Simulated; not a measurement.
# MnO: one cell, many SCF starts

Wanted: the lowest electronic state of MnO in this cell. One SCF may end in a higher state, so several starts are tried. The cell (4 atoms) is MnO in its deposited structure (space group Fm-3m, primitive cell doubled). Source: COD entry 1514114, which need not be the ambient phase.

Method: DFT HSE06, PAW, plane waves, scalar-relativistic, in the unnamed code.

1 further run of the same task is left out (for a known fault of the program).

**1. The structure to begin with**

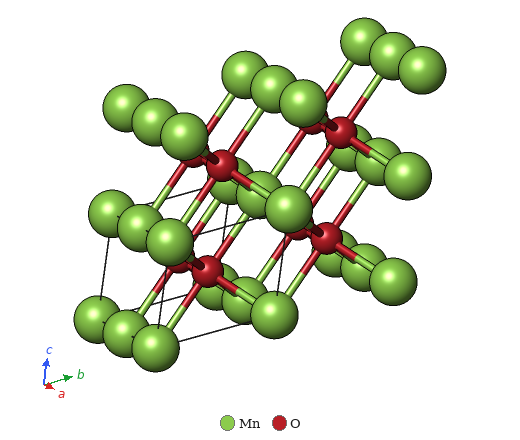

The starting structure, seen slightly off an axis (manganese green, oxygen red). 1×2×2 cells are drawn. Atoms on the faces are drawn again on the opposite ones.

Coordinates:

```xyz
4
Lattice="0.0000 4.4420 4.4420 2.2210 0.0000 2.2210 2.2210 2.2210 0.0000" Properties=species:S:1:pos:R:3 pbc="T T T"
Mn    0.0000    0.0000    0.0000
Mn    0.0000    2.2210    2.2210
O     2.2210    2.2210    2.2210
O     2.2210    4.4420    4.4420
```

In tables a label like O4 counts atoms in the order of input.yaml; a structure file may count by element.

Planned first: parallel moments, plain SCF; opposed moments +-, plain SCF; no spin polarisation; spin on, no moments given (the program may seed its own), plain SCF. Further starts follow from what these give.

A plain SCF has the search for lower states switched off and ends at the first converged state. Under a hybrid the search levels only allow a further exchange loop from another filling of the frontier levels; the end state isn't tested for a lower one. Iterations are summed over the PBE start and the exchange cycles. Ends within 0.2 meV/atom and 0.1 μB count as one state.

Site moments are integrals over atomic spheres and don't add up to the total.

**2. Parallel moments, plain SCF**

input.yaml

```yaml
crystal:
  lattice:
    - [0.0, 4.442, 4.442]
    - [2.221, 0.0, 2.221]
    - [2.221, 2.221, 0.0]
  atoms:
    - { symbol: Mn, position: [0.0, 0.0, 0.0], spin: 4.5 }
    - { symbol: Mn, position: [0.5, 0.0, 0.0], spin: 4.5 }
    - { symbol: O, position: [0.25, 0.5, 0.5] }
    - { symbol: O, position: [0.75, 0.5, 0.5] }
magnetization:
  spin_polarized: true
hamiltonian:
  xc: hse06
  pseudopotentials: { kind: paw }
basis:
  ecutwfc: 420
kpoints:
  mp_grid: { grid: [3, 5, 5] }
scf:
  occupations: { method: fermi_dirac, width: 0.02 }
  lower_state_search: "off"
output:
  forces: true
  stress: true
  write_density: true
  write_potential: true
  elf: true
  volumetric_format: npy
```

The run is started by

```console
$ dft run input.yaml --threads 4 --pin off --max-ram 10240MiB --backend cpu --events-out ev --progress --plain --runs-dir out
```

Log:

```text
Warning: crystal.symmetry: narrowed to the stabiliser of the k-point mesh — unitary ops 24 → 8; excluded 16 operations that carry a point of the 3×5×5 mesh (shift [0, 0, 0]) off the mesh (the run samples exactly the mesh kpoints.mp_grid names, as under crystal.symmetry.detect: false, and its converged state has the mesh's symmetry, not the crystal's; ε∞, the Born charges and the force constants of a linear response (`dielectric:` by the response, `phonons.method: dfpt`) are averaged over those of the crystal's operations that the state keeps within a tolerance, where `mesh_tensors`, `unaveraged_element` or `gamma_mean_max_change_ev_ang2` stands beside them; a row that `dielectric.field_direction` solves alone is averaged likewise, with nothing beside; a Γ-centred mesh of equal divisions is mapped onto itself by every operation and keeps the whole group, as does a half-shifted one under kpoints.further_shifts: images)
Warning: output.stress: scf.convergence.dr2_threshold = 1e-7 eV (the SCF's general default) is looser than the 4e-10 eV advised for a printed stress (1e-10 eV for each atom of the cell: 4). What an SCF threshold leaves in a stress goes as its square root, and in the free energy as the threshold itself, and one threshold admits the most on a small cell: of the crystals measured, under no hybrid functional and no lock of the moments, on runs that ended without the residual-converged pass, on stresses that held no estimate of that error, the worst erred by over 100 MPa in a component at 1e-7 eV an atom and by under 5 at 1e-10. Set scf.convergence.dr2_threshold to 4e-10 eV or tighter. The threshold is an SCF's pass mark: one that does not reach it within its budget of iterations ends unconverged, or closes short of it on a stop that the run arms, and scf.convergence.dr2_threshold's page says what that costs each kind of run
Warning: output.stress: scf.exx.energy_threshold = 1e-6 eV is looser than the 4e-8 eV advised for a stress under a hybrid functional (1e-8 eV for each atom of the cell: 4). Every SCF of the exchange loop can meet its threshold on dr2 while the loop round them stops early: no threshold on dr2 bounds what that leaves in the stress. Set scf.exx.energy_threshold to 4e-8 eV or tighter. The threshold is the loop's pass mark: a loop that does not reach it within its budget of cycles ends unconverged, and scf.exx.energy_threshold's page has the law
Engine: dft, aarch64-unknown-linux-gnu
Pseudopotentials: kind: paw
Pseudopotential: Mn, paw, valence charge 15, recommended cutoff 420 eV (normal), Mn.paw
Pseudopotential: O, paw, valence charge 6, recommended cutoff 420 eV (normal), O.paw
Functional definition: HSE06
  parameter a = 0.25
  parameter omega = 0.11/bohr
  exchange = pbe_x - a*pbe_x_sr(omega) + a*exact_x_sr(omega)
  correlation = pbe_c
Crystal: 4 atoms, lattice volume = 43.823 Å³
Basis set: ecut = 420 eV, 845 PW (Γ), exchange–correlation on 90×48×48 points (8 copies of the dense FFT grid, shifted against one another)
Bands: 31, of which v1, the nominal top of the filled ones, is band 21 counted from 1 (20 counted from 0)
Symmetry: 8 space group operations
k-points: 24 of 75
Non-local potential: Mn, projectors of the file, l = 0: 3, l = 1: 2, l = 2: 3, l = 3: 1
Non-local potential: O, projectors of the file, l = 0: 2, l = 1: 2, l = 2: 1
PAW form: soft (Blöchl's): semilocal exchange-correlation on the pseudo side does not see the compensation charge
PAW frozen core: Mn, regenerated for the run's functional, and the local potential with it (the file was generated under x = pbe(κ = 0.804, μ = 0.2195149727645171), c = pbe(β = 0.06672455060314922))
PAW frozen core: O, regenerated for the run's functional, and the local potential with it (the file was generated under x = pbe(κ = 0.804, μ = 0.2195149727645171), c = pbe(β = 0.06672455060314922))
PAW one-centre angular grid: Mn, 590 points (default); XC on 64 Gauss nodes
PAW one-centre angular grid: O, 110 points (default); XC on 96 Gauss nodes
Initial density: superposition of atomic densities (chi_scale 0.1, normalization cell, long waves kept (reshape's long-wave potential 0.00 eV rms))
Starting moments: Σ|m| = 9 μB on 2 of 4 sites
Initial wavefunctions: pseudopotential atomic-orbital guess
Functional: x = pbe(κ = 0.804, μ = 0.2195149727645171), c = pbe(β = 0.06672455060314922), warm-up for x = pbe(κ = 0.804, μ = 0.2195149727645171) + 0.25 (exact − pbe) at short range (hse, ω = 0.20786987370883472 Å⁻¹), c = pbe(β = 0.06672455060314922); [...]
iter 1 solved again at ethr=7.84e-2 eV; its pass at ethr=1.00e-1 eV (dr2=3.29e1 eV) is discarded
SCF iter   1: F=—  HF=-8937.007640 eV  |F-HF|=—  |Δ(HF+E_count)|=         —  Δρ=1.66e-1 (↑1.18e-1 ↓1.66e-1)  dr2=3.27e1  dr2_m=3.48e-1  M=7.856 μB ∫|m|=7.856 μB  β_m=0.30  ethr=7.84e-2  ⟨swp⟩=2.0  Hψ=7136  notcnv=0
preconditioner: auto → Kerker (q_TF=auto, 2.709 Å⁻¹)  [metal: Δε(μ)=0.005 eV  Ē_g=10.655 eV  σ=0.020 eV  W_gap=0.06  n_scr=16 (ndim 8)  ℏωp=28.6 eV  f_vac=0.000  D(μ)=4.13/eV (n_scr^D=48)]
spin=Collinear: Kerker preconditioning applied to the charge; magnetization (m = ρ↑ − ρ↓) channel mixes plain (no charge-response kernel on spin).
iter 2 solved again at ethr=3.06e-3 eV; its pass at ethr=7.78e-2 eV (dr2=1.28e0 eV) is discarded
SCF iter   2: F=—  HF=-8932.493621 eV  |F-HF|=—  |Δ(HF+E_count)|=    4.51e0  Δρ=5.04e-2 (↑5.04e-2 ↓1.79e-2)  dr2=1.03e0  dr2_m=3.22e-1  M=9.445 μB ∫|m|=9.445 μB  β_m=0.30  ethr=3.06e-3  ⟨swp⟩=3.9  Hψ=6594  notcnv=0  defer=3
Mixer restart at iter 2: flushing history
eigensolver tolerance schedule: the retry pair's looser diagonalisation over-reported the residual by 0.24 of it (diagonalisation noise at 0.25 of the residual, at the tolerance the schedule requests for it); recorded, not acted on — ethr = c·dr2/N_el stays at c = 1.0e-1
spin-set hold released at iteration 2 (the charge has settled, or the pull on large starting moments outlasts its swing): the magnetisation degrees of freedom join the quasi-Newton model from the next iteration; the mixer history was flushed
SCF iter   3: F=—  HF=-8932.383044 eV  |F-HF|=—  |Δ(HF+E_count)|=   1.11e-1  Δρ=3.58e-2 (↑3.58e-2 ↓1.59e-2)  dr2=5.24e-1  dr2_m=1.81e-1  M=9.531 μB ∫|m|=9.531 μB  β_m=0.65  ethr=2.46e-3  ⟨swp⟩=2.1  Hψ=2979  notcnv=0  defer=2
SCF iter   4: F=—  HF=-8932.342905 eV  |F-HF|=—  |Δ(HF+E_count)|=   4.01e-2  Δρ=5.96e-3 (↑3.97e-3 ↓5.96e-3)  dr2=2.56e-2  dr2_m=8.10e-4  M=9.657 μB ∫|m|=9.657 μB  β_m=0.71  ethr=1.25e-3  ⟨swp⟩=3.7  Hψ=3917  notcnv=0  defer=3
SCF iter   5: F=—  HF=-8932.350510 eV  |F-HF|=—  |Δ(HF+E_count)|=   7.61e-3  Δρ=4.18e-3 (↑4.18e-3 ↓3.44e-3)  dr2=1.74e-2  dr2_m=2.65e-4  M=9.673 μB ∫|m|=9.673 μB  β_m=0.72  ethr=6.09e-5  ⟨swp⟩=4.2  Hψ=4338  notcnv=0  defer=1
SCF iter   6: F=—  HF=-8932.351205 eV  |F-HF|=—  |Δ(HF+E_count)|=   6.94e-4  Δρ=1.03e-3 (↑9.18e-4 ↓1.03e-3)  dr2=1.31e-3  dr2_m=8.95e-6  M=9.672 μB ∫|m|=9.672 μB  β_m=0.79  ethr=4.14e-5  ⟨swp⟩=3.1  Hψ=3106  notcnv=0
SCF iter   7: F=—  HF=-8932.351686 eV  |F-HF|=—  |Δ(HF+E_count)|=   4.81e-4  Δρ=3.86e-4 (↑3.86e-4 ↓2.69e-4)  dr2=1.08e-4  dr2_m=6.05e-6  M=9.672 μB ∫|m|=9.672 μB  β_m=0.90  ethr=3.11e-6  ⟨swp⟩=3.5  Hψ=3661  notcnv=0
SCF iter   8: F=—  HF=-8932.351808 eV  |F-HF|=—  |Δ(HF+E_count)|=   1.22e-4  Δρ=1.94e-4 (↑1.94e-4 ↓1.62e-4)  dr2=1.64e-5  dr2_m=7.11e-6  M=9.672 μB ∫|m|=9.672 μB  β_m=0.95  ethr=2.58e-7  ⟨swp⟩=3.5  Hψ=3490  notcnv=0
SCF iter   9: F=—  HF=-8932.351809 eV  |F-HF|=—  |Δ(HF+E_count)|=   1.46e-6  Δρ=3.53e-5 (↑3.28e-5 ↓3.53e-5)  dr2=1.51e-6  dr2_m=6.55e-8  M=9.672 μB ∫|m|=9.672 μB  β_m=0.90  ethr=3.91e-8  ⟨swp⟩=3.0  Hψ=2852  notcnv=0
SCF iter  10: F=—  HF=-8932.351810 eV  |F-HF|=—  |Δ(HF+E_count)|=   2.43e-7  Δρ=8.01e-6 (↑6.30e-6 ↓8.01e-6)  dr2=2.41e-8  dr2_m=1.11e-8  M=9.672 μB ∫|m|=9.672 μB  β_m=0.95  ethr=3.59e-9  ⟨swp⟩=3.8  Hψ=3441  notcnv=0
SCF iter  11: F=—  HF=-8932.351810 eV  |F-HF|=—  |Δ(HF+E_count)|=   3.20e-8  Δρ=1.15e-6 (↑1.06e-6 ↓1.15e-6)  dr2=4.00e-10  dr2_m=3.31e-10  M=9.672 μB ∫|m|=9.672 μB  β_m=0.97  ethr=5.74e-11  ⟨swp⟩=4.0  Hψ=3428  notcnv=0
SCF iter  12: F=-8932.351810 eV  HF=-8932.351810 eV  |F-HF|=1.46e-11  |Δ(HF+E_count)|=  9.62e-10  Δρ=2.16e-7 (↑1.83e-7 ↓2.16e-7)  dr2=1.46e-11  dr2_m=1.01e-11  M=9.672 μB ∫|m|=9.672 μB  ethr=1.18e-12 (applied; sched 1.00e-12)  ⟨swp⟩=3.8  Hψ=3399  notcnv=0
SCF 1 converged in 12 iterations: F = -8932.351810 eV  dr2 = 1.46e-11
Initial density: handed on by an earlier stage of this run
Starting moments: Σ|m| = 9 μB on 2 of 4 sites; this step starts from the density that it was given
Initial wavefunctions: those handed on with the density
Functional: x = pbe(κ = 0.804, μ = 0.2195149727645171) + 0.25 (exact − pbe) at short range (hse, ω = 0.20786987370883472 Å⁻¹), c = pbe(β = 0.06672455060314922); HSE06 as pw.x's `hse` composes it (authors' and Libxc's form: `xc: wpbeh`)
Exchange kernel: α = 0.2500, screened, ω = 0.2079 Å⁻¹, Wigner–Seitz truncation, v(0) = 1030.7987 eV·Å³, q-mesh 3×5×5, nearest image of the exchange supercell L = 15.70 Å, pair-density grid 30×15×15, without the augmentation charges, whose exchange is taken in its separable form by FFT convolution over the k-point  [...]
Frozen-core exchange: fock
iter 1 solved again at ethr=3.16e-4 eV; its pass at ethr=1.00e-1 eV (dr2=1.33e-1 eV) is discarded
SCF iter   1: F=—  HF=-8932.745946 eV  |F-HF|=—  |Δ(HF+E_count)|=         —  Δρ=2.24e-2 (↑2.24e-2 ↓1.90e-2)  dr2=1.36e-1  dr2_m=1.47e-1  M=10.000 μB ∫|m|=10.000 μB  β_m=0.30  ethr=3.16e-4  ⟨swp⟩=4.5  Hψ=6952  notcnv=0
preconditioner: auto → none  [insulator: Δε(μ)=0.806 eV  Ē_g=14.465 eV  σ=0.020 eV  W_gap=1.00  n_scr=16 (ndim 8)  ℏωp=28.6 eV  f_vac=0.000  D(μ)=0.00/eV (n_scr^D=0)]
SCF iter   2: F=—  HF=-8932.829096 eV  |F-HF|=—  |Δ(HF+E_count)|=   8.32e-2  Δρ=1.93e-2 (↑1.93e-2 ↓1.36e-2)  dr2=4.07e-2  dr2_m=9.89e-2  M=10.000 μB ∫|m|=10.000 μB  β_m=0.56  ethr=2.90e-4  ⟨swp⟩=3.7  Hψ=3371  notcnv=0  defer=2
SCF iter   3: F=—  HF=-8932.837967 eV  |F-HF|=—  |Δ(HF+E_count)|=   8.87e-3  Δρ=3.63e-3 (↑2.05e-3 ↓3.63e-3)  dr2=5.85e-3  dr2_m=9.60e-4  M=10.000 μB ∫|m|=10.000 μB  β_m=0.58  ethr=9.64e-5  ⟨swp⟩=3.8  Hψ=4557  notcnv=0
SCF iter   4: F=—  HF=-8932.834391 eV  |F-HF|=—  |Δ(HF+E_count)|=   3.58e-3  Δρ=9.29e-4 (↑8.43e-4 ↓9.29e-4)  dr2=1.76e-4  dr2_m=2.66e-4  M=10.000 μB ∫|m|=10.000 μB  β_m=0.59  ethr=1.32e-5  ⟨swp⟩=3.2  Hψ=4316  notcnv=0  defer=1
SCF iter   5: F=-8932.834387 eV  HF=-8932.834419 eV  |F-HF|=3.12e-5  |Δ(HF+E_count)|=   2.70e-5  Δρ=2.69e-4 (↑2.69e-4 ↓1.77e-4)  dr2=3.37e-5  dr2_m=1.67e-6  M=10.000 μB ∫|m|=10.000 μB  ethr=3.70e-7  ⟨swp⟩=3.5  Hψ=3319  notcnv=0  defer=1
SCF 2 stopped early in 5 iterations: F = -8932.834387 eV  dr2 = 3.37e-5
hybrid outer 1: dexx = +1.136e-1 eV, tail = 3.83e-4 eV
[... 1 line as in an earlier run ...]
Frozen-core exchange: fock
SCF iter   1: F=—  HF=-8932.832100 eV  |F-HF|=—  |Δ(HF+E_count)|=         —  Δρ=2.90e-4 (↑2.90e-4 ↓7.96e-5)  dr2=2.55e-5  dr2_m=6.89e-6  M=10.000 μB ∫|m|=10.000 μB  β_m=0.30  ethr=4.56e-6  ⟨swp⟩=3.1  Hψ=3261  notcnv=0
preconditioner: auto → none  [insulator: Δε(μ)=1.248 eV  Ē_g=14.576 eV  σ=0.020 eV  W_gap=1.00  n_scr=16 (ndim 8)  ℏωp=28.6 eV  f_vac=0.000  D(μ)=0.00/eV (n_scr^D=0)]
SCF iter   2: F=—  HF=-8932.832109 eV  |F-HF|=—  |Δ(HF+E_count)|=   9.02e-6  Δρ=1.87e-4 (↑1.87e-4 ↓7.36e-5)  dr2=9.02e-6  dr2_m=4.28e-6  M=10.000 μB ∫|m|=10.000 μB  β_m=0.48  ethr=5.84e-8  ⟨swp⟩=4.0  Hψ=3605  notcnv=0  defer=1
SCF iter   3: F=—  HF=-8932.832109 eV  |F-HF|=—  |Δ(HF+E_count)|=   8.02e-7  Δρ=6.11e-5 (↑6.11e-5 ↓2.89e-5)  dr2=1.65e-6  dr2_m=2.56e-7  M=10.000 μB ∫|m|=10.000 μB  β_m=0.49  ethr=2.14e-8  ⟨swp⟩=3.6  Hψ=3543  notcnv=0  defer=1
SCF iter   4: F=—  HF=-8932.832108 eV  |F-HF|=—  |Δ(HF+E_count)|=   7.71e-7  Δρ=2.29e-5 (↑2.29e-5 ↓1.54e-5)  dr2=5.62e-8  dr2_m=1.24e-7  M=10.000 μB ∫|m|=10.000 μB  β_m=0.63  ethr=3.64e-9  ⟨swp⟩=3.1  Hψ=3373  notcnv=0  defer=2
SCF iter   5: F=—  HF=-8932.832108 eV  |F-HF|=—  |Δ(HF+E_count)|=   6.00e-8  Δρ=1.03e-5 (↑1.03e-5 ↓9.72e-6)  dr2=4.61e-8  dr2_m=2.40e-8  M=10.000 μB ∫|m|=10.000 μB  β_m=0.70  ethr=1.31e-10  ⟨swp⟩=4.0  Hψ=4683  notcnv=0  defer=1
SCF iter   6: F=-8932.832108 eV  HF=-8932.832108 eV  |F-HF|=7.35e-9  |Δ(HF+E_count)|=   1.01e-8  Δρ=4.01e-6 (↑4.01e-6 ↓7.33e-7)  dr2=7.72e-9  dr2_m=1.27e-9  M=10.000 μB ∫|m|=10.000 μB  ethr=1.09e-10  ⟨swp⟩=3.1  Hψ=2935  notcnv=0  defer=3
SCF 3 converged in 6 iterations: F = -8932.832108 eV  dr2 = 7.72e-9
  Residual-converged pass: ⟨swp⟩=2.9  Hψ=2829  notcnv=0  max |occ|·‖R‖ = 2.4e-6 eV (tolerance 2.4e-6 eV)  dr2=8.07e-9  dr2_m=1.09e-9  dr2_onsite=1.50e-9  max |Δocc| = 3.0e-25
hybrid outer 2: dexx = +9.083e-6 eV, tail = 3.41e-7 eV, Δε = 9.22e-3 eV (about 3.23e-4 eV left of the loop's levels)
[... 1 line as in an earlier run ...]
Frozen-core exchange: fock
SCF iter   1: F=—  HF=-8932.832107 eV  |F-HF|=—  |Δ(HF+E_count)|=         —  Δρ=4.58e-6 (↑4.58e-6 ↓1.40e-6)  dr2=9.81e-9  dr2_m=2.08e-9  M=10.000 μB ∫|m|=10.000 μB  β_m=0.30  ethr=4.06e-9  ⟨swp⟩=3.9  Hψ=3091  notcnv=0
preconditioner: auto → none  [insulator: Δε(μ)=1.251 eV  Ē_g=14.574 eV  σ=0.020 eV  W_gap=1.00  n_scr=16 (ndim 8)  ℏωp=28.6 eV  f_vac=0.000  D(μ)=0.00/eV (n_scr^D=0)]
SCF iter   2: F=-8932.832107 eV  HF=-8932.832107 eV  |F-HF|=3.00e-10  |Δ(HF+E_count)|=   9.47e-9  Δρ=3.58e-6 (↑3.58e-6 ↓1.60e-6)  dr2=2.61e-9  dr2_m=1.95e-9  M=10.000 μB ∫|m|=10.000 μB  ethr=2.24e-11  ⟨swp⟩=4.2  Hψ=3869  notcnv=0  defer=2
SCF 4 converged in 2 iterations: F = -8932.832107 eV  dr2 = 2.61e-9
  Residual-converged pass: ⟨swp⟩=2.5  Hψ=2263  notcnv=0  max |occ|·‖R‖ = 2.4e-6 eV (tolerance 2.4e-6 eV)  dr2=2.61e-9  dr2_m=1.96e-9  dr2_onsite=1.24e-9  max |Δocc| = 1.4e-25
hybrid outer 3: dexx = +7.147e-9 eV, tail = 1.17e-8 eV, Δε = 3.90e-4 eV (about 1.16e-4 eV left of the loop's levels), ΔF = 1.26e-29 eV/Å (tail inf)
this state was not tested for a lower state beside it, because the functional holds exact exchange (a hybrid, or Hartree-Fock), whose exchange loop this test does not read (fock_operator); [...]
hybrid SCF converged: 3 outer / 13 inner (+12 warm-up), last move |dexx| = 7.15e-9 eV, tail = 1.17e-8 eV
Magnetization: 10.0000 μB (26.0000 up, 16.0000 down)
Absolute magnetization: 10.0000 μB (∫|ρ↑−ρ↓|, with the PAW one-centre terms)
Spin contamination: 0.0064 ħ² per cell (⟨S²⟩ above its minimum at these occupations)
Per-site moments (μB) at R_I (Å): [(4.302254213435081, 0.9161625000000001), (4.302254213435082, 0.9161625000000001), (0.22648071921549892, 0.9161625000000001), (0.22648071921549892, 0.9161625000000001)]
Free energy (F): -8932.832107 eV
Frozen-core exchange: fock
Harris-Foulkes:  -8932.832107 eV  (|F-HF|=3.00e-10)
Internal energy: -8932.832107 eV  (E = F + TS)
E sigma→0 (E₀):  -8932.832107 eV
Fermi energy:    12.738586 eV
--- Per-component energies (eV) ---
  E_band       = -602.135546
  E_kinetic    = 950.997254
  E_local      = -4467.798016  (includes V_loc(G=0)·N_el)
  E_nonlocal   = 609.549925
  E_hartree    = 1797.005550
  E_xc         = -295.421873
  E_vxc        = -374.180938  (∫ρ·V_xc dr)
  E_exx        = -173.604569  (= α·E_x^exact, valence–valence)
  E_paw        = -2838.071549  (= ΣΔE_a)
  E_vpaw       = -567.506983  (= ΣTr[D̂ρ^β])
  E_aug_tail   = 0.004775  (compensation charges beyond the density's cutoff)
  E_ewald      = -4515.047159
  E_core_change = -0.446446  (= ΣΔE_core)
  E_smearing   = -0.000000  (= −TS)
  E_closure    = -0.000000  (closes the sum)
  Σ components = -8932.832107   (vs F -8932.832107, Δ=-1.82e-12)
--- Forces (eV/Å), atoms counted from 1 ---
  atom   1  Mn     0.00000000    -0.00000000    -0.00000000
  atom   2  Mn     0.00000000     0.00000000     0.00000000
  atom   3  O      0.00000000     0.00000000     0.00000000
  atom   4  O      0.00000000     0.00000000     0.00000000
  max |Σ_I F_I| component: 2.52e-29 eV/Å
--- Stress (GPa, compression-positive) ---
        1.431478       0.008091       0.008091
        0.008091       1.447285      -0.005618
        0.008091      -0.005618       1.447285
  P = ⅓ Tr σ = 1.4420 GPa (14.420 kbar)
--- Band table (eV; the first three rows and the last of 48) ---
  k-point 0 ↑: bands = ["-74.1511", "-74.1439", "-41.6365", "-41.5769", "-41.5769", "-41.5679", "-41.5677", "-41.5677", "-9.4422", "-8.3916", "3.5786", "5.5003", "5.5004", "8.0705", "8.0706", "8.0706", "8.4362", "8.4362", "8.6240", "8.6242", "8.6259", "8.9473", "8.9473", "9.6406", "12.1046", "12.1046", "13.3552", "17.3808"]
  k-point 1 ↑: bands = ["-74.1486", "-74.1431", "-41.6268", "-41.5915", "-41.5899", "-41.5826", "-41.5711", "-41.5709", "-9.1072", "-8.4183", "4.3015", "5.5396", "5.9250", "6.0674", "6.6850", "6.6855", "8.3883", "8.3884", "8.5493", "8.8960", "9.0287", "9.5060", "10.5169", "10.5178", "10.9553", "11.1960", "15.4261", "19.1968"]
  k-point 2 ↑: bands = ["-74.1446", "-74.1417", "-41.6298", "-41.6265", "-41.5954", "-41.5917", "-41.5762", "-41.5760", "-8.5042", "-8.4546", "3.9006", "5.0507", "5.6379", "5.6383", "6.5689", "7.0512", "7.7989", "8.8622", "8.8623", "9.1392", "9.2902", "9.4229", "9.5014", "9.5129", "11.9029", "11.9038", "17.2852", "19.4685"]
  k-point 23 ↓: bands = ["-67.8405", "-67.8380", "-34.8204", "-34.8062", "-34.7778", "-34.7768", "-34.7753", "-34.7617", "-8.2818", "-8.0671", "6.0273", "6.5695", "7.9584", "8.2606", "8.2824", "8.3029", "15.3970", "16.3232", "16.7833", "17.0138", "17.4336", "17.6134", "17.7515", "17.7946", "17.9356", "18.6569", "18.7274", "20.5330"]
  guard bands above this table: 3 of the run's 31 bands. The solve was not asked for them (output.publish_guard_bands: true or output.eigenvalues: true publishes all)
```

Run time: 25 s. Hardware: 4 threads of Arm Neoverse V2, shared host; peak memory 0.97 GiB.

End: ferromagnetic, site moments Mn1 4.30, Mn2 4.30, O3 0.23, O4 0.23 μB, total 10.00 μB per cell, a gap of 1.25 eV on the k-mesh.

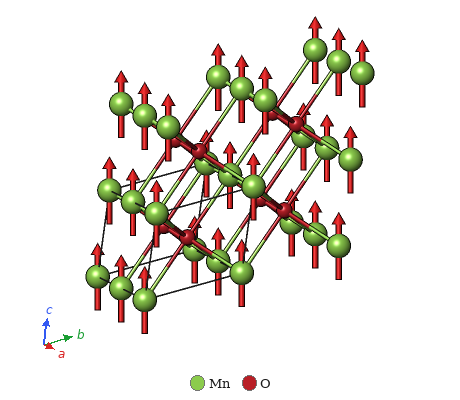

The moments of this state as arrows, longer for larger moments (red one way, blue the other). Without spin-orbit coupling their common direction is free.

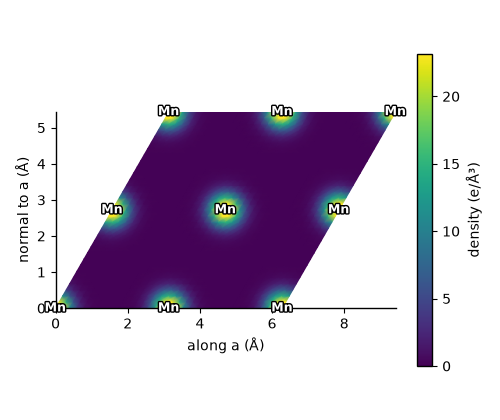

Density in a lattice plane of the grid's cell (edges 6.28 and 3.14 Å, at 0.000 of the third edge), which holds Mn. Only atoms in the plane are labelled; the density scale stops at 23.14 e/Å³. It is the smooth density of the valence electrons, not physical close to the nuclei.

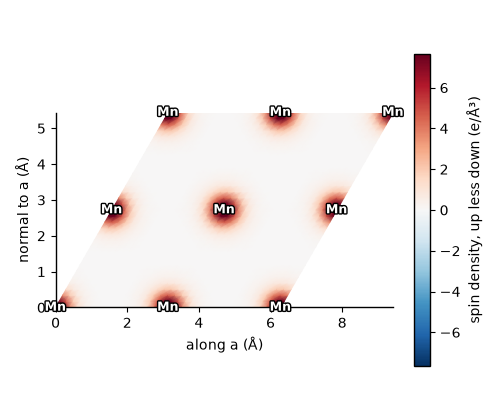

Spin density in a lattice plane of the grid's cell (edges 6.28 and 3.14 Å, at 0.000 of the third edge), which holds Mn.

[end of part 1 of 4]
